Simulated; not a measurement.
# MoW: from a guess to a relaxed structure

Where does this trial cell of MoW go when cell and atoms are let free?

Method: DFT PBE, scalar-relativistic, plane waves, PAW.

### 1 The starting structure

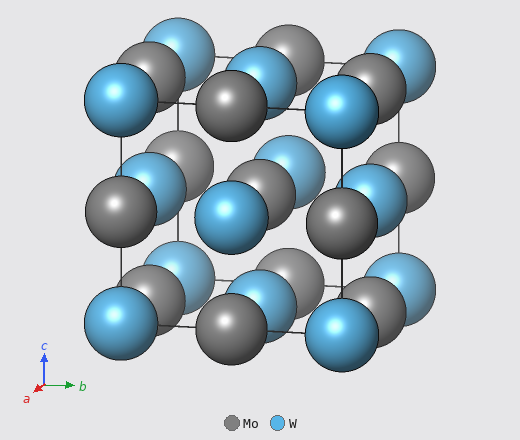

The starting structure, seen slightly off an axis (molybdenum grey, tungsten blue). Atoms on the faces are drawn again on the opposite ones. The cell drawn here is the conventional one.

As a file:

```xyz
2
Lattice="0.0000 2.5584 2.5584 2.5584 0.0000 2.5584 2.5584 2.5584 0.0000" Properties=species:S:1:pos:R:3 pbc="T T T"
Mo    2.5584    2.5584    2.5584
W     0.0000    0.0000    0.0000
```

The cell is invented: species swapped into a database cell of NaBr (Fm-3m, No. 225), with W on the Na sites and Mo on the Br sites. Lengths come from tabulated atomic sizes and are only a guess.

### 2 A first look at the guess

Contents of input.yaml:

```yaml
crystal:
  lattice:
    - [0.0, 2.55844671, 2.55844671]
    - [2.55844671, 0.0, 2.55844671]
    - [2.55844671, 2.55844671, 0.0]
  atoms:
    - { symbol: Mo, position: [0.5, 0.5, 0.5] }
    - { symbol: W, position: [0.0, 0.0, 0.0] }
basis:
  ecutwfc: 420
kpoints:
  mp_grid: { grid: [6, 6, 6] }
hamiltonian:
  xc: pbe
scf:
  occupations: { method: gaussian, width: 0.1 }
  lower_state_search: "off"
output:
  forces: true
  stress: true
  eigenvalues: true
```

Command:

```console
dft run input.yaml --threads 1 --pin off --max-ram 2560MiB --backend cpu --events-out ev --progress --plain --runs-dir out
```

The program printed, shortened:

```text
[...]
SCF converged after 6 iterations
Free energy (F): -15338.080829 eV
[...]
E sigma→0 (E₀):  -15338.074933 eV
Entropy (-TS):   -0.011793 eV (-5.897 meV/atom)
Fermi energy:    20.267171 eV
[...]
--- Forces (eV/Å), atoms counted from 1 ---
  atom   1  Mo     0.00000000    -0.00000000    -0.00000000
  atom   2  W     -0.00000000     0.00000000     0.00000000
[...]
--- Stress (GPa, compression-positive) ---
       17.944482       0.000000      -0.000000
        0.000000      17.944482      -0.000000
        0.000000      -0.000000      17.944482
  P = ⅓ Tr σ = 17.9445 GPa (179.445 kbar)
--- Band table (eV; the first three rows and the last of 16) ---
  k-point 0: bands = ["-53.6342", "-40.4869", "-18.0210", "-18.0210", "-18.0210", "-14.5084", "-14.5084", "-14.5084", "12.4007", "15.6253", "15.6253", "16.0461", "16.0461", "16.0461", "24.9004", "24.9004", "24.9004", "27.6357"]
[...]
```

Wall time 4.7 s (1 thread of Intel Xeon at 2.50GHz (Skylake/Cascade Lake), shared host); peak memory 0.3 GiB.

Read-out: pressure 17.9 GPa, largest force 0.00 eV/Å, gap on this mesh none (metal). A guess like this is first relaxed loosely on the coarse mesh.

### 3 Coarse relaxation

input.yaml, as its differences from that of step 2:

```diff
@@ -21 +21,6 @@
   eigenvalues: true
+relax:
+  adjacent_minimum: "off"
+  f_tol: 0.04
+  max_steps: 70
+  cell: { stress_tol: 0.4 }
```

Command:

```console
dft run input.yaml --threads 1 --pin off --max-ram 2560MiB --backend cpu --events-out ev --progress --plain --runs-dir out
```

The program printed:

```text
Warning: RAYON_NUM_THREADS=1 ignored (pool sized by the plan → 1); use --threads N
Engine: dft, x86_64-unknown-linux-gnu
Pseudopotentials: kind: paw
Pseudopotential: Mo, paw, valence charge 14, recommended cutoff 420 eV (normal), Mo.paw
Pseudopotential: W, paw, valence charge 14, recommended cutoff 420 eV (normal), W.paw
Functional definition: PBE
  parameter kappa = 0.804
  parameter beta = 0.06672455060314922
  exchange = pbe_x(kappa = kappa, mu = beta*pi^2/3)
  correlation = pbe_c(beta = beta)
Crystal: 2 atoms, lattice volume = 33.493 Å³
Basis set: ecut = 420 eV, 645 PW (Γ), exchange–correlation on 50×50×50 points (8 copies of the dense FFT grid, shifted against one another)
Bands: 18, of which v1, the nominal top of the filled ones, is band 14 counted from 1 (13 counted from 0)
Symmetry: 48 space group operations
Space group: Fm-3m (ITA 225), of the structure as read, at distance tolerance 3.2e-5 Å
k-points: 16 of 216
Non-local potential: Mo, projectors of the file, l = 0: 3, l = 1: 2, l = 2: 2, l = 3: 1
Non-local potential: W, projectors of the file, l = 0: 3, l = 1: 2, l = 2: 2, l = 3: 1
PAW form: soft (Blöchl's): semilocal exchange-correlation on the pseudo side does not see the compensation charge
PAW one-centre angular grid: Mo, 590 points (default); XC on 64 Gauss nodes
PAW one-centre angular grid: W, 590 points (default); XC on 64 Gauss nodes
Initial density: superposition of atomic densities (neutral atoms: chi_scale 0, normalization atom), corrected by the library's trained network
Initial wavefunctions: pseudopotential atomic-orbital guess
Functional: x = pbe(κ = 0.804, μ = 0.2195149727645171), c = pbe(β = 0.06672455060314922)
SCF iter   1: F=—  HF=-15338.081931 eV  |F-HF|=—  |Δ(HF+E_count)|=         —  Δρ=7.09e-3  dr2=1.94e-2  ethr=1.77e-3  ⟨swp⟩=5.0  Hψ=1313  notcnv=0
preconditioner: auto → Kerker (q_TF=auto, 2.648 Å⁻¹)  [metal: Δε(μ)=0.089 eV  Ē_g=4.998 eV  σ=0.100 eV  W_gap=0.43  n_scr=14 (ndim 8)  ℏωp=22.2 eV  f_vac=0.000  D(μ)=2.46/eV (n_scr^D=26)]
SCF iter   2: F=—  HF=-15338.080942 eV  |F-HF|=—  |Δ(HF+E_count)|=   9.89e-4  Δρ=3.98e-3  dr2=5.43e-3  ethr=6.93e-5  ⟨swp⟩=1.1  Hψ=422  notcnv=0
SCF iter   3: F=—  HF=-15338.080823 eV  |F-HF|=—  |Δ(HF+E_count)|=   1.18e-4  Δρ=4.06e-4  dr2=2.45e-5  ethr=1.94e-5  ⟨swp⟩=2.0  Hψ=320  notcnv=0
SCF iter   4: F=—  HF=-15338.080829 eV  |F-HF|=—  |Δ(HF+E_count)|=   5.81e-6  Δρ=5.67e-5  dr2=6.29e-7  ethr=8.75e-8  ⟨swp⟩=2.2  Hψ=407  notcnv=0
iter 5 did not close the SCF: its close was put off for the readings that it lacked (scf_convergence_deferred on its scf_iter line)
SCF iter   5: F=-15338.080829 eV  HF=-15338.080829 eV  |F-HF|=1.44e-8  |Δ(HF+E_count)|=   2.78e-7  Δρ=1.02e-5  dr2=3.16e-8  ethr=2.25e-9  ⟨swp⟩=2.1  Hψ=408  notcnv=0
SCF iter   6: F=-15338.080829 eV  HF=-15338.080829 eV  |F-HF|=3.64e-11  |Δ(HF+E_count)|=   3.93e-9  Δρ=1.46e-6  dr2=6.12e-10  ethr=1.13e-10  ⟨swp⟩=2.9  Hψ=906  notcnv=0
SCF 1 converged in 6 iterations: F = -15338.080829 eV  dr2 = 6.12e-10
relax step   1: F+E_penalty+E_count = -15338.08082928 eV  Δ(F+E_penalty+E_count) = +0.000e0 eV  max|allowed force component| = 4.194e-29 eV/Å  Δτ_max = 0.0000 Å  P = +17.944 GPa  Ω = 33.493 Å³  (6 SCF iters, dr2 threshold 1.00e-7 eV, accepted)
Crystal: 2 atoms, lattice volume = 38.634 Å³
Basis set: ecut = 420 eV, 749 PW (Γ), exchange–correlation on 50×50×50 points (8 copies of the dense FFT grid, shifted against one another)
Initial density: handed on by an earlier stage of this run
Initial wavefunctions: those handed on with the density
iter 1 solved again at ethr=2.27e-4 eV; its pass at ethr=3.10e-3 eV (dr2=6.35e-2 eV) is discarded
SCF iter   1: F=—  HF=-15338.117274 eV  |F-HF|=—  |Δ(HF+E_count)|=         —  Δρ=1.01e-2  dr2=6.26e-2  ethr=2.27e-4  ⟨swp⟩=1.0  Hψ=1682  notcnv=0
preconditioner: auto → Kerker (q_TF=auto, 2.586 Å⁻¹)  [metal: Δε(μ)=0.073 eV  Ē_g=4.255 eV  σ=0.100 eV  W_gap=0.35  n_scr=14 (ndim 8)  ℏωp=20.7 eV  f_vac=0.000  D(μ)=3.10/eV (n_scr^D=26)]
SCF iter   2: F=—  HF=-15338.114890 eV  |F-HF|=—  |Δ(HF+E_count)|=   2.38e-3  Δρ=5.61e-3  dr2=1.85e-2  ethr=2.24e-4  ⟨swp⟩=1.0  Hψ=288  notcnv=0
SCF iter   3: F=—  HF=-15338.113983 eV  |F-HF|=—  |Δ(HF+E_count)|=   9.07e-4  Δρ=5.12e-4  dr2=8.55e-5  ethr=6.62e-5  ⟨swp⟩=2.1  Hψ=338  notcnv=0
SCF iter   4: F=—  HF=-15338.114016 eV  |F-HF|=—  |Δ(HF+E_count)|=   3.26e-5  Δρ=9.38e-5  dr2=2.01e-6  ethr=3.05e-7  ⟨swp⟩=2.5  Hψ=467  notcnv=0
iter 5 did not close the SCF: its close was put off for the readings that it lacked (scf_convergence_deferred on its scf_iter line)
SCF iter   5: F=-15338.114017 eV  HF=-15338.114017 eV  |F-HF|=4.43e-8  |Δ(HF+E_count)|=   4.66e-7  Δρ=1.88e-5  dr2=1.64e-7  ethr=7.18e-9  ⟨swp⟩=2.0  Hψ=424  notcnv=0
SCF iter   6: F=-15338.114017 eV  HF=-15338.114017 eV  |F-HF|=1.72e-9  |Δ(HF+E_count)|=   4.66e-9  Δρ=6.70e-6  dr2=1.72e-8  ethr=5.87e-10  ⟨swp⟩=2.6  Hψ=1019  notcnv=0
SCF 2 converged in 6 iterations: F = -15338.114017 eV  dr2 = 1.72e-8
relax step   2: F+E_penalty+E_count = -15338.11401656 eV  Δ(F+E_penalty+E_count) = -3.319e-2 eV  max|allowed force component| = 2.975e-29 eV/Å  Δτ_max = 0.0000 Å  P = -12.014 GPa  Ω = 38.634 Å³  energy of the carried Pulay correction = -1.751e-3 eV  (6 SCF iters, dr2 threshold 2.00e-7 eV, accepted)
Crystal: 2 atoms, lattice volume = 36.394 Å³
Basis set: ecut = 420 eV, 725 PW (Γ), exchange–correlation on 50×50×50 points (8 copies of the dense FFT grid, shifted against one another)
iter 1 solved again at ethr=3.04e-5 eV; its pass at ethr=3.10e-3 eV (dr2=8.51e-3 eV) is discarded
SCF iter   1: F=—  HF=-15338.214821 eV  |F-HF|=—  |Δ(HF+E_count)|=         —  Δρ=3.92e-3  dr2=8.55e-3  ethr=3.04e-5  ⟨swp⟩=1.0  Hψ=1667  notcnv=0
preconditioner: auto → Kerker (q_TF=auto, 2.612 Å⁻¹)  [metal: Δε(μ)=0.060 eV  Ē_g=4.541 eV  σ=0.100 eV  W_gap=0.31  n_scr=14 (ndim 8)  ℏωp=21.3 eV  f_vac=0.000  D(μ)=2.81/eV (n_scr^D=26)]
SCF iter   2: F=—  HF=-15338.214490 eV  |F-HF|=—  |Δ(HF+E_count)|=   3.32e-4  Δρ=2.19e-3  dr2=2.52e-3  ethr=3.04e-5  ⟨swp⟩=1.0  Hψ=288  notcnv=0
SCF iter   3: F=—  HF=-15338.214368 eV  |F-HF|=—  |Δ(HF+E_count)|=   1.22e-4  Δρ=2.11e-4  dr2=1.59e-5  ethr=9.00e-6  ⟨swp⟩=1.7  Hψ=302  notcnv=0
SCF iter   4: F=—  HF=-15338.214376 eV  |F-HF|=—  |Δ(HF+E_count)|=   7.91e-6  Δρ=3.35e-5  dr2=2.27e-7  ethr=5.68e-8  ⟨swp⟩=2.3  Hψ=435  notcnv=0
iter 5 did not close the SCF: its close was put off for the readings that it lacked (scf_convergence_deferred on its scf_iter line)
SCF iter   5: F=-15338.214376 eV  HF=-15338.214376 eV  |F-HF|=2.04e-9  |Δ(HF+E_count)|=   7.73e-8  Δρ=5.36e-6  dr2=1.07e-8  ethr=8.09e-10  ⟨swp⟩=2.1  Hψ=430  notcnv=0
SCF iter   6: F=-15338.214376 eV  HF=-15338.214376 eV  |F-HF|=3.64e-11  |Δ(HF+E_count)|=  6.69e-10  Δρ=1.90e-6  dr2=1.26e-9  ethr=3.82e-11  ⟨swp⟩=1.6  Hψ=861  notcnv=0
SCF 3 converged in 6 iterations: F = -15338.214376 eV  dr2 = 1.26e-9
relax step   3: F+E_penalty+E_count = -15338.21437611 eV  Δ(F+E_penalty+E_count) = -1.004e-1 eV  max|allowed force component| = 2.498e-29 eV/Å  Δτ_max = 0.0000 Å  P = -1.676 GPa  Ω = 36.394 Å³  energy of the carried Pulay correction = -1.019e-3 eV  (6 SCF iters, dr2 threshold 2.00e-7 eV, accepted)
Crystal: 2 atoms, lattice volume = 36.055 Å³
iter 1 solved again at ethr=9.01e-7 eV; its pass at ethr=3.10e-3 eV (dr2=2.52e-4 eV) is discarded
SCF iter   1: F=—  HF=-15338.216074 eV  |F-HF|=—  |Δ(HF+E_count)|=         —  Δρ=6.24e-4  dr2=2.11e-4  ethr=9.01e-7  ⟨swp⟩=2.1  Hψ=1603  notcnv=0
preconditioner: auto → Kerker (q_TF=auto, 2.616 Å⁻¹)  [metal: Δε(μ)=0.062 eV  Ē_g=4.592 eV  σ=0.100 eV  W_gap=0.31  n_scr=14 (ndim 8)  ℏωp=21.4 eV  f_vac=0.000  D(μ)=2.66/eV (n_scr^D=26)]
SCF iter   2: F=—  HF=-15338.216064 eV  |F-HF|=—  |Δ(HF+E_count)|=   9.34e-6  Δρ=3.46e-4  dr2=6.00e-5  ethr=7.52e-7  ⟨swp⟩=1.0  Hψ=288  notcnv=0
SCF iter   3: F=—  HF=-15338.216064 eV  |F-HF|=—  |Δ(HF+E_count)|=   3.22e-7  Δρ=4.31e-5  dr2=9.35e-7  ethr=2.14e-7  ⟨swp⟩=1.2  Hψ=292  notcnv=0
iter 4 did not close the SCF: its close was put off for the readings that it lacked (scf_convergence_deferred on its scf_iter line)
SCF iter   4: F=-15338.216064 eV  HF=-15338.216064 eV  |F-HF|=3.08e-8  |Δ(HF+E_count)|=   1.70e-7  Δρ=1.09e-5  dr2=5.33e-8  ethr=3.34e-9  ⟨swp⟩=1.7  Hψ=309  notcnv=0
iter 5 did not close the SCF: its close was put off for the readings that it lacked (scf_convergence_deferred on its scf_iter line)
SCF iter   5: F=-15338.216064 eV  HF=-15338.216064 eV  |F-HF|=1.01e-9  |Δ(HF+E_count)|=  5.28e-10  Δρ=2.74e-6  dr2=2.20e-9  ethr=1.90e-10  ⟨swp⟩=2.0  Hψ=363  notcnv=0
SCF iter   6: F=-15338.216064 eV  HF=-15338.216064 eV  |F-HF|=9.09e-11  |Δ(HF+E_count)|=  6.73e-11  Δρ=6.19e-7  dr2=1.89e-10  ethr=7.85e-12  ⟨swp⟩=1.1  Hψ=855  notcnv=0
SCF 4 converged in 6 iterations: F = -15338.216064 eV  dr2 = 1.89e-10
relax step   4: F+E_penalty+E_count = -15338.21606398 eV  Δ(F+E_penalty+E_count) = -1.688e-3 eV  max|allowed force component| = 1.959e-29 eV/Å  Δτ_max = 0.0000 Å  P = +0.205 GPa  Ω = 36.055 Å³  energy of the carried Pulay correction = -9.047e-4 eV  (6 SCF iters, dr2 threshold 2.00e-7 eV, accepted)
Initial wavefunctions: pseudopotential atomic-orbital guess (no wavefunctions were taken with the density)
iter 1 solved again at ethr=4.53e-8 eV; its pass at ethr=3.10e-3 eV (dr2=1.27e-5 eV) is discarded
SCF iter   1: F=—  HF=-15338.216845 eV  |F-HF|=—  |Δ(HF+E_count)|=         —  Δρ=2.64e-4  dr2=1.89e-6  ethr=4.53e-8  ⟨swp⟩=3.0  Hψ=2037  notcnv=0
preconditioner: auto → Kerker (q_TF=auto, 2.616 Å⁻¹)  [metal: Δε(μ)=0.062 eV  Ē_g=4.593 eV  σ=0.100 eV  W_gap=0.31  n_scr=14 (ndim 8)  ℏωp=21.4 eV  f_vac=0.000  D(μ)=2.64/eV (n_scr^D=26)]
SCF iter   2: F=—  HF=-15338.216875 eV  |F-HF|=—  |Δ(HF+E_count)|=   2.98e-5  Δρ=1.37e-4  dr2=5.13e-7  ethr=6.74e-9  ⟨swp⟩=1.0  Hψ=288  notcnv=0
SCF iter   3: F=—  HF=-15338.216885 eV  |F-HF|=—  |Δ(HF+E_count)|=   9.73e-6  Δρ=3.97e-6  dr2=1.94e-9  ethr=1.83e-9  ⟨swp⟩=3.0  Hψ=512  notcnv=0
iter 4 did not close the SCF: its close was put off for the readings that it lacked (scf_convergence_deferred on its scf_iter line)
SCF iter   4: F=-15338.216885 eV  HF=-15338.216885 eV  |F-HF|=1.46e-11  |Δ(HF+E_count)|=  8.95e-10  Δρ=6.14e-7  dr2=8.44e-11  ethr=6.92e-12  ⟨swp⟩=2.1  Hψ=331  notcnv=0
iter 5 did not close the SCF: its close was put off for the readings that it lacked (scf_convergence_deferred on its scf_iter line)
SCF iter   5: F=-15338.216885 eV  HF=-15338.216885 eV  |F-HF|=7.28e-12  |Δ(HF+E_count)|=  7.28e-12  Δρ=9.06e-8  dr2=3.15e-12  ethr=1.00e-12  ⟨swp⟩=1.0  Hψ=288  notcnv=0
SCF iter   6: F=-15338.216885 eV  HF=-15338.216885 eV  |F-HF|=1.82e-12  |Δ(HF+E_count)|=  1.82e-12  Δρ=2.13e-8  dr2=1.37e-13  ethr=1.00e-12  ⟨swp⟩=1.6  Hψ=683  notcnv=0
SCF 5 converged in 6 iterations: F = -15338.216885 eV  dr2 = 1.37e-13
relax step   5: F+E_penalty+E_count = -15338.21688455 eV  Δ(F+E_penalty+E_count) = -8.206e-4 eV  max|allowed force component| = 1.282e-29 eV/Å  Δτ_max = 0.0000 Å  P = +0.191 GPa  Ω = 36.055 Å³  stress off target by 1.91e-1 GPa  SCF on the basis re-selected at this cell (its energy is not comparable with the rows above)  (6 SCF iters)
basis re-selected at this cell: Δ(F+E_penalty+E_count) = -8.206e-4 eV, ΔP = -0.014 GPa vs the last step (what re-selecting the basis moved, of the pressure what is left beyond the Pulay correction that the steps carried, after the strain that the cell walked since its last selection, with what the two solves' SCF thresholds leave and, on support functions, any second-order correction that the steps lacked; it is no measure of the basis error at this ecutwfc). This SCF's stress stands 1.91e-1 GPa from its target on what of the cell is left free (relax.cell.stress_tol is 4.00e-1 GPa) and its largest allowed force component is 1.28e-29 eV/Å (relax.f_tol is 4.00e-2 eV/Å): within both
SCF converged after 6 iterations
Free energy (F): -15338.216885 eV
Harris-Foulkes:  -15338.216885 eV  (|F-HF|=1.82e-12)
Internal energy: -15338.203671 eV  (E = F + TS)
E sigma→0 (E₀):  -15338.210278 eV
Entropy (-TS):   -0.013213 eV (-6.607 meV/atom)
Fermi energy:    18.590659 eV
--- Per-component energies (eV) ---
  E_band       = -221.884223
  E_kinetic    = 888.847857
  E_local      = -1692.271780  (includes V_loc(G=0)·N_el)
  E_nonlocal   = 147.631143
  E_hartree    = 584.355747
  E_xc         = -448.073886
  E_vxc        = -464.762158  (∫ρ·V_xc dr)
  E_paw        = -11764.716103  (= ΣΔE_a)
  E_vpaw       = -270.040771  (= ΣTr[D̂ρ^β])
  E_aug_tail   = -0.000013  (compensation charges beyond the density's cutoff)
  E_ewald      = -3053.976637
  E_smearing   = -0.013213  (= −TS)
  E_closure    = -0.000000  (closes the sum)
  Σ components = -15338.216885   (vs F -15338.216885, Δ=0.00e0)
--- Forces (eV/Å), atoms counted from 1 ---
  atom   1  Mo     0.00000000    -0.00000000    -0.00000000
  atom   2  W     -0.00000000     0.00000000    -0.00000000
  max |Σ_I F_I| component: 2.06e-29 eV/Å
--- Stress (GPa, compression-positive) ---
        0.190609      -0.000000      -0.000000
       -0.000000       0.190609      -0.000000
       -0.000000      -0.000000       0.190609
  P = ⅓ Tr σ = 0.1906 GPa (1.906 kbar)
--- Band table (eV; the first three rows and the last of 16) ---
  k-point 0: bands = ["-55.4078", "-42.2303", "-19.7213", "-19.7213", "-19.7213", "-16.2595", "-16.2595", "-16.2595", "11.0203", "14.3419", "14.3419", "14.7898", "14.7898", "14.7898", "22.7624", "22.7624", "22.7624", "25.4139"]
  k-point 1: bands = ["-55.4069", "-42.2304", "-19.7204", "-19.7110", "-19.7110", "-16.3034", "-16.2874", "-16.2874", "11.6713", "14.7740", "14.7740", "14.7944", "15.2153", "15.2153", "22.0074", "22.1948", "22.1948", "23.6859"]
  k-point 2: bands = ["-55.4050", "-42.2306", "-19.7186", "-19.6899", "-19.6899", "-16.3903", "-16.3435", "-16.3435", "13.3510", "14.9530", "16.0007", "16.0007", "16.3990", "16.3990", "20.5821", "20.6329", "20.6329", "20.9778"]
  k-point 15: bands = ["-55.4031", "-42.2271", "-19.8596", "-19.8134", "-19.7149", "-16.3495", "-16.2352", "-16.2248", "13.9619", "14.8157", "15.7619", "16.0293", "16.4543", "19.3814", "19.9660", "20.1975", "20.6108", "21.2880"]
--- Relaxed structure (4 steps of the walk, 4 accepted, 1 SCFs on fresh bases) ---
  F+E_penalty+E_count = -15338.21688455 eV   max|allowed force component| = 1.282e-29 eV/Å   (the final SCF, on the basis selected at the relaxed cell)
  cell:  # Å, volume = 36.0555 Å³
    - [3.4266376921222844e-33, 2.6220866118417216, 2.6220866118417216]
    - [2.6220866118417216, -4.075405297750451e-34, 2.6220866118417216]
    - [2.6220866118417216, 2.6220866118417216, 1.8981153151102096e-33]
  atoms:
    - { symbol: Mo, position: [0.5, 0.5, 0.5] }
    - { symbol: W, position: [-1.568277359507185e-35, 1.4114496235558647e-35, 1.411449623556061e-35] }
```

It took 23 s on 1 thread of Intel Xeon at 2.50GHz (Skylake/Cascade Lake), shared host; peak memory 0.33 GiB.

Step by step:

```csv
step,E - E(step 1) (eV/cell),largest force component (eV/Å),pressure (GPa),volume (Å³)
1,0.0000,0.0000,17.94,33.49
2,-0.0332,0.0000,-12.01,38.63
3,-0.1335,0.0000,-1.68,36.39
4,-0.1352,0.0000,0.20,36.06
5,-0.1361,0.0000,0.19,36.06
```

Step 1 is the start. Step 5 repeats the geometry before it on a plane-wave basis chosen anew for that cell, so its energy need not be comparable with the rows above.

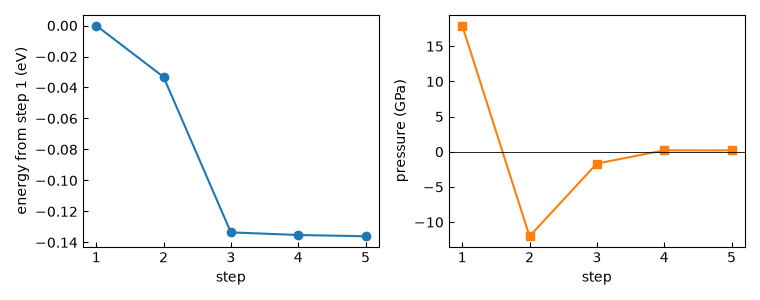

Energy and pressure along the relaxation.

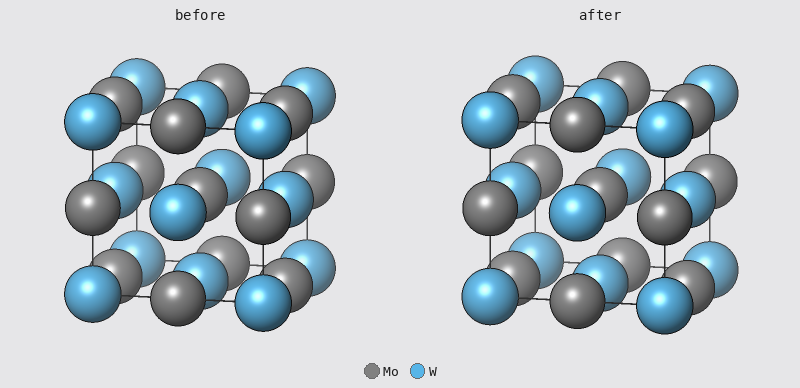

Before and after, at one scale. The change is too small to see at this scale.

Lengths and angles in the start's conventional setting:

|  | before | after | change |
| --- | --- | --- | --- |
| a (Å) | 5.117 | 5.244 | +2.5 % |
| b (Å) | 5.117 | 5.244 | +2.5 % |
| c (Å) | 5.117 | 5.244 | +2.5 % |
| volume (Å³/atom) | 16.75 | 18.03 | +7.6 % |
| shortest distance (Å) | 2.558 | 2.622 | +2.5 % |
| space group (0.01 Å) | Fm-3m | Fm-3m | same |

Forces and stress were held to the start's 48 operations: a distortion of lower symmetry was not tested.

### 4 Spin check on a coarse mesh

Contents of input.yaml:

```yaml
crystal:
  lattice:
    - [0.0, 2.6220866118, 2.6220866118]
    - [2.6220866118, 0.0, 2.6220866118]
    - [2.6220866118, 2.6220866118, 0.0]
  atoms:
    - { symbol: Mo, position: [0.5, 0.5, 0.5], spin: 1.0 }
    - { symbol: W, position: [0.0, 0.0, 0.0] }
basis:
  ecutwfc: 420
kpoints:
  mp_grid: { grid: [6, 6, 6] }
hamiltonian:
  xc: pbe
scf:
  occupations: { method: gaussian, width: 0.1 }
  lower_state_search: "off"
output:
  forces: true
  stress: true
  eigenvalues: true
  populations: true
magnetization:
  spin_polarized: true
```

Command:

```console
dft run input.yaml --threads 1 --pin off --max-ram 2560MiB --backend cpu --events-out ev --progress --plain --runs-dir out
```

The program printed, shortened:

```text
[...]
SCF converged after 17 iterations
Magnetization: 0.0000 μB (14.0000 up, 14.0000 down)
Absolute magnetization: 0.0000 μB (∫|ρ↑−ρ↓|, with the PAW one-centre terms)
Spin contamination: 0.0000 ħ² per cell (⟨S²⟩ above its minimum at these occupations)
Per-site moments (μB) at R_I (Å): [(1.701636493876789e-6, 1.0816107273675), (-1.5518681118351918e-6, 1.0816107273675)]
Free energy (F): -15338.216885 eV
[...]
E sigma→0 (E₀):  -15338.210278 eV
Entropy (-TS):   -0.013213 eV (-6.607 meV/atom)
Fermi energy:    18.590659 eV
[...]
--- Forces (eV/Å), atoms counted from 1 ---
  atom   1  Mo     0.00000000     0.00000000     0.00000000
  atom   2  W     -0.00000000    -0.00000000     0.00000000
[...]
--- Stress (GPa, compression-positive) ---
        0.190608      -0.000000       0.000000
       -0.000000       0.190608       0.000000
        0.000000      -0.000000       0.190608
  P = ⅓ Tr σ = 0.1906 GPa (1.906 kbar)
--- Band table (eV; the first three rows and the last of 32) ---
  k-point 0 ↑: bands = ["-55.4078", "-42.2303", "-19.7213", "-19.7213", "-19.7213", "-16.2595", "-16.2595", "-16.2595", "11.0203", "14.3419", "14.3419", "14.7898", "14.7898", "14.7898", "22.7624", "22.7624", "22.7624", "25.4139", "25.4139"]
[...]
--- Löwdin populations: 2 sites ---
  site symbol       q [e]    m [muB]
     0     Mo     14.1182     0.0000
     1      W     13.7230    -0.0000
  spilling = 0.005672 (of n_electrons = 28.000000)
```

It took 8.6 s on 1 thread of Intel Xeon at 2.50GHz (Skylake/Cascade Lake), shared host; peak memory 0.32 GiB.

By site:

| atom | Löwdin electrons |
| --- | --- |
| Mo1 | 14.12 |
| W2 | 13.72 |

The Löwdin counts miss 0.16 of the 28 electrons, which the atomic orbitals do not span, so they are no charges.

The same cell is solved with trial moments on Mo. The largest site moment that stays is 0.00 μB and the cell's total 0.00 μB. The workflow keeps spin only above 0.25 μB on a site, so the next run goes without spin.

(Continued in part 2 of 2.)
